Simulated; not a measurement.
**EuCd2P2: how far a computed U hangs on its recipe**

Linear response gives U from how a shell's filling answers a small shift of its potential. The runs below do this for EuCd2P2.

Main program and level: unnamed code; functionals named at each step; plane waves, U on orthogonalised atomic orbitals unless named otherwise, collinear spin, no spin–orbit coupling.

### 1. Starting point

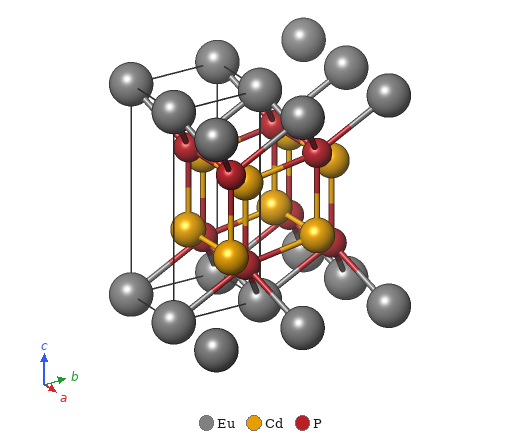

The cell as given, slightly off an axis (europium grey, cadmium orange, phosphorus red). 2×2×1 cells are drawn. Bonds to atoms that aren't drawn are left out. Some periodic images of atoms are drawn too.

Structure file:

```cif
data_structure
_symmetry_space_group_name_H-M 'P 1'
_symmetry_Int_Tables_number 1
_cell_length_a 4.3397
_cell_length_b 4.3397
_cell_length_c 7.1326
_cell_angle_alpha 90.000
_cell_angle_beta 90.000
_cell_angle_gamma 120.000
_cell_volume 116.33
loop_
_atom_site_label
_atom_site_type_symbol
_atom_site_fract_x
_atom_site_fract_y
_atom_site_fract_z
_atom_site_occupancy
Eu1 Eu 0.00000 0.00000 0.00000 1
Cd2 Cd 0.66667 0.33333 0.36159 1
Cd3 Cd 0.33333 0.66667 0.63841 1
P4 P 0.66667 0.33333 0.75297 1
P5 P 0.33333 0.66667 0.24703 1
```

The cell comes from a database of computed structures, and need not be the one that the compound takes in experiment.

### 2. Choosing the state

The response depends on the magnetic state, so a state is chosen first, with a typed U.

2 starts were run under PBE with U = 6.12 eV on Eu f, ortho-atomic projectors; the lowest per atom is taken, and its run is shown. Energies are taken at zero occupation width.

input.yaml

```yaml
crystal:
  lattice:
    - [4.339728551, 0.0, 0.0]
    - [-2.169864275, 3.758315171, 0.0]
    - [0.0, 0.0, 7.13261692]
  atoms:
    - { symbol: Eu, position: [0.0, 0.0, 0.0], spin: 7.0 }
    - { symbol: Cd, position: [0.666666667, 0.333333333, 0.36159118] }
    - { symbol: Cd, position: [0.333333333, 0.666666667, 0.63840882] }
    - { symbol: P, position: [0.666666667, 0.333333333, 0.75297234] }
    - { symbol: P, position: [0.333333333, 0.666666667, 0.24702766] }
magnetization:
  spin_polarized: true
kpoints:
  mp_grid: { grid: [8, 8, 4] }
hamiltonian:
  xc: pbe
  hubbard:
    sites: [{ species: Eu, l: f, u_eff: 6.12 }]
    projectors: ortho-atomic
scf:
  occupations: { method: fermi_dirac, width: 0.1 }
output:
  eigenvalues: true
```

Run with:

```
$ dft run input.yaml --threads 4 --pin off --max-ram 8192MiB --backend cpu --events-out ev --progress --plain --runs-dir out
```

Numbers of over 12 decimals in the logs are rounded to 6 here.

Log:

```text
Engine: dft, aarch64-unknown-linux-gnu
Pseudopotentials: kind: paw
Pseudopotential: Eu, paw, valence charge 17, recommended cutoff 420 eV (normal), Eu.paw
Pseudopotential: Cd, paw, valence charge 20, recommended cutoff 420 eV (normal), Cd.paw
Pseudopotential: P, paw, valence charge 5, recommended cutoff 420 eV (normal), P.paw
Functional definition: PBE
  parameter kappa = 0.804
  parameter beta = 0.066725
  exchange = pbe_x(kappa = kappa, mu = beta*pi^2/3)
  correlation = pbe_c(beta = beta)
Crystal: 5 atoms, lattice volume = 116.333 Å³
Basis set: ecut = 420 eV, 2273 PW (Γ)
Bands: 47, of which v1, the nominal top of the filled ones, is band 34 counted from 1 (33 counted from 0)
Symmetry: 12 space group operations
Space group: P-3m1 (ITA 164), of the structure as read, at distance tolerance 4.9e-5 Å
Magnetic group: BNS 164.85 (UNI 1315), of the structure as read, at distance tolerance 4.9e-5 Å
k-points: 35 of 256
Non-local potential: Eu, projectors of the file, l = 0: 3, l = 1: 2, l = 2: 2, l = 3: 3
Non-local potential: Cd, projectors of the file, l = 0: 3, l = 1: 2, l = 2: 2, l = 3: 1
Non-local potential: P, projectors of the file, l = 0: 2, l = 1: 2, l = 2: 2
PAW form: soft (Blöchl's): semilocal exchange-correlation on the pseudo side does not see the compensation charge
PAW one-centre angular grid: Eu, 590 points (default); XC on 64 Gauss nodes
PAW one-centre angular grid: Cd, 590 points (default); XC on 64 Gauss nodes
PAW one-centre angular grid: P, 110 points (default); XC on 64 Gauss nodes
[...]
Magnetization: 6.9994 μB (36.9997 up, 30.0003 down)
Absolute magnetization: 7.1642 μB (∫|ρ↑−ρ↓|, with the PAW one-centre terms)
Spin contamination: 0.0129 ħ² per cell (⟨S²⟩ above its minimum at these occupations)
Per-site moments (μB) at R_I (Å): [(6.890854, 1.263505), (-0.00318935, 1.087113), (-0.00318935, 1.087113), (-0.027102, 1.087113), (-0.027102, 1.087113)]
Free energy (F): -26789.599699 eV
Harris-Foulkes:  -26789.599699 eV  (|F-HF|=6.18e-10)
Internal energy: -26789.598257 eV  (E = F + TS)
E sigma→0 (E₀):  -26789.598978 eV
Entropy (-TS):   -0.001441 eV (-0.288 meV/atom)
Fermi energy:    11.127854 eV
--- Per-component energies (eV) ---
  E_band       = -894.777388
  E_kinetic    = 1499.580352
  E_local      = -9475.113679  (includes V_loc(G=0)·N_el)
  E_nonlocal   = 614.381849
  E_hartree    = 4287.839598
  E_xc         = -654.396148
  E_vxc        = -768.755514  (∫ρ·V_xc dr)
  E_hubbard    = 0.178431  (on-site DFT+U / exact-exchange correction)
  E_vhub       = -20.953971  (the Hubbard potential's part of the band-sum identity)
  E_paw        = -15695.384261  (= ΣΔE_a)
  E_vpaw       = -1319.597242  (= ΣTr[D̂ρ^β])
  E_aug_tail   = 0.000032  (compensation charges beyond the density's cutoff)
  E_ewald      = -7366.684432
  E_smearing   = -0.001441  (= −TS)
  E_closure    = -0.000000  (closes the sum)
  Σ components = -26789.599699   (vs F -26789.599699, Δ=0.00e0)
--- Band table (eV; the first three rows and the last of 70) ---
  k-point 0 ↑: bands = [... 30 lower, 9.1625, 9.2069, 9.2069, 9.2355, 10.8832, 10.8832, 10.9053, 11.3290, ... 9 higher]
  k-point 1 ↑: bands = [... 30 lower, 9.1621, 9.2355, 9.3662, 9.3662, 9.8837, 10.6337, 10.6337, 11.5122, ... 9 higher]
  k-point 2 ↑: bands = [... 30 lower, 9.1631, 9.2355, 9.3298, 9.5516, 9.5516, 10.3612, 10.3612, 11.4324, ... 9 higher]
  k-point 34 ↓: bands = [... 30 lower, 12.8257, 13.2520, 14.2676, 14.4781, 15.1371, 15.2799, 16.4065, 16.8211, ... 9 higher]
Occupation matrices written to <dir>
[key lines of the parts left out:]
SCF converged after 14 iterations (8 of them in the search for the orbital order of the open f shells)
```

The job ended after 16 s (4 threads of Arm Neoverse V1, shared host; peak memory 0.64 GiB; 60 s of CPU time).

Reading the cycles: dr2 is the Hartree energy of the density residual (eV), the measure of convergence; HF is the Harris–Foulkes estimate of the energy, which meets the free energy F at convergence.

```csv
start,atoms,final state,energy (meV an atom)
parallel +,5,ferromagnetic,0.0
"compensated q=(0,1/2,0) +−",10,antiferromagnetic,0.5
```

Spin moment in the sphere by atom:

| atom | spin moment in the sphere (μB) |
| --- | --- |
| Eu1 | 6.89 |
| Cd2 | 0.00 |
| Cd3 | 0.00 |
| P4 | -0.03 |
| P5 | -0.03 |

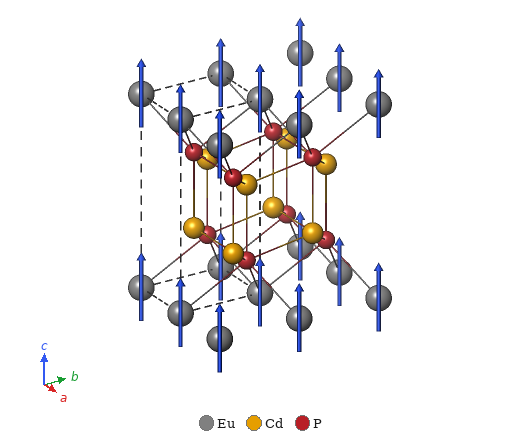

Spin moment in the sphere as arrows, the longest 6.89 μB. Up and down stand for the sign. Arrows give size and sign along the axis of quantisation, drawn up and down the page. Bonds to atoms that aren't drawn are left out. 2×2×1 cells are drawn. Some periodic images of atoms are drawn too.

Spin density of the compensated q=(0,1/2,0) +− start:

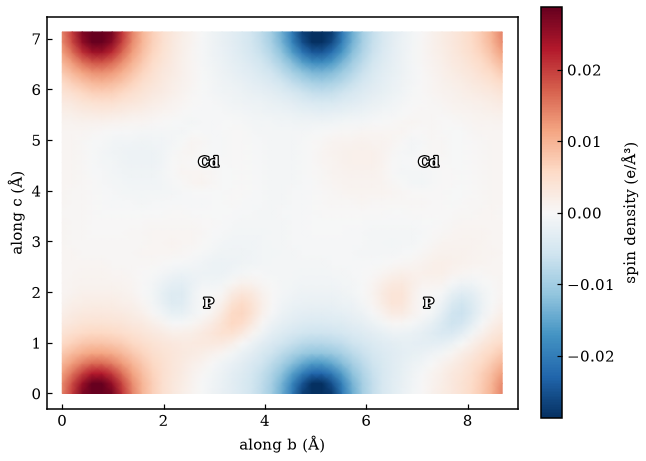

Spin density in the bc plane at fractional x = 0.333, with atoms of Cd and P within 0.2 Å of it.

### 3. PBE

A run without U, to see what the plain functional makes of this start.

input.yaml, as its differences from that of step 2:

```diff
@@ -6,3 +6,3 @@
   atoms:
-    - { symbol: Eu, position: [0.0, 0.0, 0.0], spin: 7.0 }
+    - { symbol: Eu, position: [0.0, 0.0, 0.0], spin: 7.6 }
     - { symbol: Cd, position: [0.666666667, 0.333333333, 0.36159118] }
@@ -14,8 +14,5 @@
 kpoints:
-  mp_grid: { grid: [8, 8, 4] }
+  mp_grid: { grid: [9, 9, 5] }
 hamiltonian:
   xc: pbe
-  hubbard:
-    sites: [{ species: Eu, l: f, u_eff: 6.12 }]
-    projectors: ortho-atomic
 scf:
```

Log:

```text
Warning: where an SCF of this run starts from atoms to list the orders of its open shells, Eu (site 0, from 0) starts with 6.32 μB on its 4f shell and 0.68 μB on its 5d shell, in the place of the 7.60 μB that the deck gives it: its open shells can hold no more by Hund's first rule. To start from spheres of the given moment, type scf.initial_density.shell_occupations: []
[...]
Crystal: 5 atoms, lattice volume = 116.333 Å³
Basis set: ecut = 420 eV, 2273 PW (Γ)
Bands: 45, of which v1, the nominal top of the filled ones, is band 34 counted from 1 (33 counted from 0)
Symmetry: 12 space group operations
[...]
k-points: 50 of 405
[...]
Starting moments: Σ|m| = 7.6 μB on 1 of 5 sites
[...]
SCF iter   1: F=—  HF=-26790.456761 eV  |F-HF|=—  |Δ(HF+E_count)|=         —  Δρ=3.47e-2 (↑3.47e-2 ↓2.44e-2)  dr2=6.93e0  dr2_m=4.11e-1  M=6.963 μB ∫|m|=7.072 μB  β_m=0.30  ethr=3.10e-3  ⟨swp⟩=6.4  Hψ=16527  notcnv=0
[...]
SCF iter  13: F=-26789.926508 eV  HF=-26789.926508 eV  |F-HF|=9.89e-8  |Δ(HF+E_count)|=   1.60e-8  Δρ=8.54e-6 (↑8.54e-6 ↓4.66e-7)  dr2=9.31e-8  dr2_m=1.93e-8  M=6.972 μB ∫|m|=7.094 μB  ethr=4.03e-11  ⟨swp⟩=7.8  Hψ=18744  notcnv=0
SCF 1 converged in 13 iterations: F = -26789.926508 eV  dr2 = 9.31e-8
[...]
SCF converged after 13 iterations
Magnetization: 6.9718 μB (36.9859 up, 30.0141 down)
Absolute magnetization: 7.0967 μB (∫|ρ↑−ρ↓|, with the PAW one-centre terms)
[...]
Per-site moments (μB) at R_I (Å): [(6.760967, 1.263505), (0.00332709, 1.087113), (0.00332709, 1.087113), (-0.021253, 1.087113), (-0.021253, 1.087113)]
Free energy (F): -26789.926508 eV
[...]
Internal energy: -26789.876160 eV  (E = F + TS)
E sigma→0 (E₀):  -26789.901334 eV
Entropy (-TS):   -0.050347 eV (-10.069 meV/atom)
Fermi energy:    11.619328 eV
[...]
--- Band table (eV; the first three rows and the last of 100) ---
  k-point 0 ↑: bands = [... 30 lower, 11.0351, 11.1086, 11.1086, 11.1696, 11.3076, 11.4958, 11.5374, 11.5374, ... 7 higher]
  k-point 1 ↑: bands = [... 30 lower, 10.9801, 11.1092, 11.1092, 11.1581, 11.1696, 11.4613, 11.4613, 11.6611, ... 7 higher]
  k-point 2 ↑: bands = [... 30 lower, 10.9907, 11.1097, 11.1097, 11.1601, 11.1696, 11.3748, 11.3748, 11.4522, ... 7 higher]
  k-point 49 ↓: bands = [... 30 lower, 13.0862, 13.0862, 14.3224, 14.5772, 14.5772, 14.9529, 15.7030, 15.7030, ... 7 higher]
```

Wall time 13 s (4 threads); peak memory 0.68 GiB.

Numbers from this step:

| Item | Value |
| --- | --- |
| magnetization | 6.972 μB |
| final state | ferromagnetic |
| largest moment | 6.761 μB |

### 4. PBE, one cell

The cheapest recipe shifts the site in the one cell.

input.yaml, as its differences from that of step 3:

```diff
@@ -14,5 +14,8 @@
 kpoints:
-  mp_grid: { grid: [9, 9, 5] }
+  mp_grid: { grid: [7, 7, 4] }
 hamiltonian:
   xc: pbe
+  hubbard:
+    sites: [{ species: Eu, l: f, u_eff: linear-response }]
+    projectors: ortho-atomic
 scf:
```

Log:

```text
[...]
davidson cushion auto → off  (block headroom 7 ≥ Hubbard manifold empty extent 4; pin scf.eigensolver.cushion to override)
LR-U cycle 1: input U_eff = [0.000] eV
Crystal: 5 atoms, lattice volume = 116.333 Å³
Basis set: ecut = 420 eV, 2273 PW (Γ)
Bands: 45, of which v1, the nominal top of the filled ones, is band 34 counted from 1 (33 counted from 0)
Symmetry: 12 space group operations
[...]
k-points: 28 of 196
[...]
Starting moments: Σ|m| = 7.6 μB on 1 of 5 sites
[...]
SCF iter   9: F=—  HF=-26789.332261 eV  |F-HF|=—  |Δ(HF+E_count)|=   6.77e-1  Δρ=2.12e-2 (↑2.12e-2 ↓3.30e-3)  dr2=7.01e-1  dr2_m=9.93e-2  M=6.997 μB ∫|m|=7.152 μB  β_m=0.30  ethr=6.59e-4  ⟨swp⟩=3.8  Hψ=5849  notcnv=0
[...]
spin-set hold released at iteration 9 (site moments contracting): the magnetisation degrees of freedom join the quasi-Newton model from the next iteration; the mixer history was flushed
[...]
SCF iter  23: F=-26789.924665 eV  HF=-26789.924665 eV  |F-HF|=0.00e0  |Δ(HF+E_count)|=  1.46e-11  Δρ=4.20e-8 (↑4.20e-8 ↓2.28e-8)  dr2=3.85e-12  dr2_m=2.99e-13  M=6.965 μB ∫|m|=7.087 μB  ethr=1.71e-12 (applied; sched 1.00e-12)  ⟨swp⟩=2.0  Hψ=4443  notcnv=0
SCF 1 converged in 23 iterations: F = -26789.924665 eV  dr2 = 3.85e-12
[...]
Starting moments: Σ|m| = 7.6 μB on 1 of 5 sites; this step starts from the density that it was given
[...]
SCF 2 converged in 11 iterations: F = -26789.839183 eV  dr2 = 9.92e-13
LR-U cycle 1: largest |computed − input| of the U and V asked for = 6.7956 eV
LR-U result after 1 cycle(s), on one cell, whose images are shifted too, at d_alpha = 0.0125 eV:
  orbit [0]: n₀ = 6.8392, χ₀ = -0.3683 eV⁻¹, χ = -0.1051 eV⁻¹, U = 6.796 eV (written back: yes)
Signs of the perturbation — each orbit's converged response is one sign's alone; on orbit [0], the minus sign is not solved: the plus sign's trace and free energy read its response alike
[...]
SCF 3 converged in 13 iterations: F = -26789.577890 eV  dr2 = 1.09e-8
SCF converged after 13 iterations
Magnetization: 6.9994 μB (36.9997 up, 30.0003 down)
Absolute magnetization: 7.1666 μB (∫|ρ↑−ρ↓|, with the PAW one-centre terms)
[...]
Per-site moments (μB) at R_I (Å): [(6.896094, 1.263505), (-0.00346475, 1.087113), (-0.00346475, 1.087113), (-0.027217, 1.087113), (-0.027217, 1.087113)]
Free energy (F): -26789.577890 eV
[...]
Internal energy: -26789.576431 eV  (E = F + TS)
E sigma→0 (E₀):  -26789.577161 eV
Entropy (-TS):   -0.001459 eV (-0.292 meV/atom)
Fermi energy:    11.106740 eV
[...]
--- Band table (eV; the first three rows and the last of 56) ---
  k-point 0 ↑: bands = [... 30 lower, 8.8776, 8.9500, 9.2085, 9.2085, 10.8516, 10.8516, 10.8664, 11.3308, ... 7 higher]
  k-point 1 ↑: bands = [... 30 lower, 8.8774, 8.9500, 9.3576, 9.3576, 9.8067, 10.5961, 10.5961, 11.5095, ... 7 higher]
  k-point 2 ↑: bands = [... 30 lower, 8.8779, 8.9500, 9.0704, 9.5537, 9.5537, 10.3093, 10.3093, 11.4337, ... 7 higher]
  k-point 27 ↓: bands = [... 30 lower, 12.9171, 13.1170, 14.4156, 14.6549, 14.9682, 15.0991, 16.1890, 17.1637, ... 7 higher]
Occupation matrices written to <dir>
```

Elapsed: 25 s, on 4 threads; peak memory 0.68 GiB.

Bare and screened response, and U:

```csv
site,electrons,χ₀ (1/eV),χ (1/eV),U (eV)
Eu1,6.839,-0.3683,-0.1051,6.80
```

For Eu1 the on-site elements alone give 1/χ₀ − 1/χ = 6.80 eV, the inverses of the full matrices 6.80 eV, and the program reports 6.80 eV. The state, moments and gap printed next belong to the closing SCF at this U.

Read from the output:

- magnetization: 6.999 μB
- final state: ferromagnetic
- largest moment: 6.896 μB

U on Eu is 6.80 eV. All images of the site are shifted together here, so the value is not converged.

### 5. PBE, q-mesh 2×2×1

A mesh of wavevectors stands for a supercell in which the shifted site is farther from its images.

input.yaml, as its differences from that of step 4:

```diff
@@ -14,3 +14,3 @@
 kpoints:
-  mp_grid: { grid: [7, 7, 4] }
+  mp_grid: { grid: [8, 8, 4] }
 hamiltonian:
@@ -20,2 +20,3 @@
     projectors: ortho-atomic
+    lr: { qmesh: [2, 2, 1] }
 scf:
```

Log:

```text
[...]
LR-U cycle 1: input U_eff = [0.000] eV
Crystal: 5 atoms, lattice volume = 116.333 Å³
Basis set: ecut = 420 eV, 2273 PW (Γ)
Bands: 45, of which v1, the nominal top of the filled ones, is band 34 counted from 1 (33 counted from 0)
Symmetry: 12 space group operations
[...]
k-points: 35 of 256
[...]
Starting moments: Σ|m| = 7.6 μB on 1 of 5 sites
[...]
SCF iter  22: F=-26789.926296 eV  HF=-26789.926296 eV  |F-HF|=0.00e0  |Δ(HF+E_count)|=  5.09e-11  Δρ=4.67e-8 (↑4.67e-8 ↓3.13e-8)  dr2=9.15e-12  dr2_m=2.36e-13  M=6.969 μB ∫|m|=7.091 μB  ethr=1.86e-12 (applied; sched 1.00e-12)  ⟨swp⟩=2.8  Hψ=5637  notcnv=0
SCF 1 converged in 22 iterations: F = -26789.926296 eV  dr2 = 9.15e-12
[...]
LR-U reference ψ shed before the perturbed-orbit SCFs — 0.11 GiB of wavefunction and exchange-operator storage released
NSCF: frozen V_eff on 35 k-points
[...]
DFPT response loops at q = (0, -0.5, 0) (fractional): preconditioner auto → Kerker (q_TF=auto, 2.489 Å⁻¹) (partly filled bands, converged f_vac=0.026); β = 1.00, the filter's whole step (`scf.mixing.beta` (0.30) is not read by the response loops under this deck's `scf.mixing.preconditioner`; to damp them name `kerker` or `kerker_dos`, under which they read `scf.mixing.beta`, and type it under 1.00, their step now; both keys bind the ground state too); Broyden in place of MSR1
[...]
LR-U cycle 1: largest |computed − input| of the U and V asked for = 7.4734 eV
LR-U result after 1 cycle(s), on the 2×2×1 q mesh at shift [0, 0, 0]:
[...]
q = [0.0000, 0.0000, 0.0000], weight 0.2500: sites [0] shifted on 35 pairs of k-points with 45 bands, 7 passes, the loops' stops and last bands leave some 3.3e-5 eV⁻¹ in χ
[...]
SCF 2 converged in 13 iterations: F = -26789.563288 eV  dr2 = 1.20e-8
SCF converged after 13 iterations
Magnetization: 6.9996 μB (36.9998 up, 30.0002 down)
Absolute magnetization: 7.1693 μB (∫|ρ↑−ρ↓|, with the PAW one-centre terms)
[...]
Per-site moments (μB) at R_I (Å): [(6.900709262909, 1.263505), (-0.00365951, 1.087113), (-0.00365951, 1.087113), (-0.027418, 1.087113), (-0.027418, 1.087113)]
Free energy (F): -26789.563288 eV
[...]
Internal energy: -26789.562138 eV  (E = F + TS)
E sigma→0 (E₀):  -26789.562713 eV
Entropy (-TS):   -0.001150 eV (-0.230 meV/atom)
Fermi energy:    11.098512 eV
[...]
--- Band table (eV; the first three rows and the last of 70) ---
  k-point 0 ↑: bands = [... 30 lower, 8.5866, 8.6585, 9.2087, 9.2087, 10.8247, 10.8247, 10.8328, 11.3314, ... 7 higher]
  k-point 1 ↑: bands = [... 30 lower, 8.5865, 8.6584, 9.3527, 9.3527, 9.7506, 10.5654, 10.5654, 11.5066, ... 7 higher]
  k-point 2 ↑: bands = [... 30 lower, 8.6585, 8.6761, 8.8111, 9.5544, 9.5544, 10.2683, 10.2683, 11.4342, ... 7 higher]
  k-point 34 ↓: bands = [... 30 lower, 12.8295, 13.2554, 14.2767, 14.4863, 15.1548, 15.2904, 16.4172, 16.8415, ... 7 higher]
Occupation matrices written to <dir>
```

The job ended after 1.7 min (4 threads; peak memory 1.6 GiB; 6.6 min of CPU time).

The response of each shell:

```
site  electrons  χ₀ (1/eV)  χ (1/eV)  U (eV)
 Eu1      6.841    -0.6339   -0.1097    7.47
```

For Eu1 the on-site elements alone give 1/χ₀ − 1/χ = 7.53 eV, the inverses of the full matrices 7.38 eV, and the program reports 7.47 eV, after an interpolation towards a dense mesh that it makes on unshifted meshes and on single cells of several shells. The state, moments and gap printed next belong to the closing SCF at this U.

This step gave:

```yaml
magnetization: 7 μB
final_state: ferromagnetic
largest_moment: 6.901 μB
```

U on Eu is 7.47 eV here against 6.80 eV (+10 %) in the run that differs in the way the response is sampled and in its k-mesh (PBE, one cell), at 4.3 times its CPU time. Only one of the two values carries the program's interpolation, which is part of the difference.

### 6. PBE, one cell

This input is changed on purpose, to see how the response run answers a poor choice.

input.yaml, as its differences from that of step 5:

```diff
@@ -14,3 +14,3 @@
 kpoints:
-  mp_grid: { grid: [8, 8, 4] }
+  mp_grid: { grid: [10, 10, 6] }
 hamiltonian:
@@ -20,5 +20,6 @@
     projectors: ortho-atomic
-    lr: { qmesh: [2, 2, 1] }
+    lr: { max_cycles: 5 }
 scf:
   occupations: { method: fermi_dirac, width: 0.1 }
+  max_iter: 100
 output:
```

Log:

```text
Error: inconsistent input (hamiltonian.hubbard.lr, hamiltonian.hubbard.sites[].u_eff, hamiltonian.hubbard.v[].v): tol/max_cycles/mixing control the self-consistent fixed-point loop, which the one-shot `linear-response` keyword does not run (on `qmesh` it reads tol unless dr2_threshold is set) — spell `self-consistent` on the computed `u_eff:` / `v:` or unset them
```

Run time: 0.06 s. Hardware: 4 threads; peak memory 0.083 GiB.

The program refused the input before any cycle.

The program's message: “Error: inconsistent input (hamiltonian.hubbard.lr, hamiltonian.hubbard.sites[].u_eff, hamiltonian.hubbard.v[].v): tol/max_cycles/mixing control the self-consistent fixed-point loop, which the one-shot …”

The fault put into the input: cycles asked of a one-shot U.

(Part 1 of 2 ends here.)

[Logs and program files are shortened in this print: banners, set-up blocks, solver, clock and traceback lines can be left out without a mark of their own.]

[Logs are printed without paths, hosts, clocks, repeated set-up lines and the standing remarks that a program may print on its own settings, such as how far it seeks lower states.]

[Hosts, paths, dates, database ids (printed as entryN), source tags and the programs' standing remarks are cut or masked in the printed files.]

[Where a cell is said to come from a database of computed structures, the database is the Materials Project.]
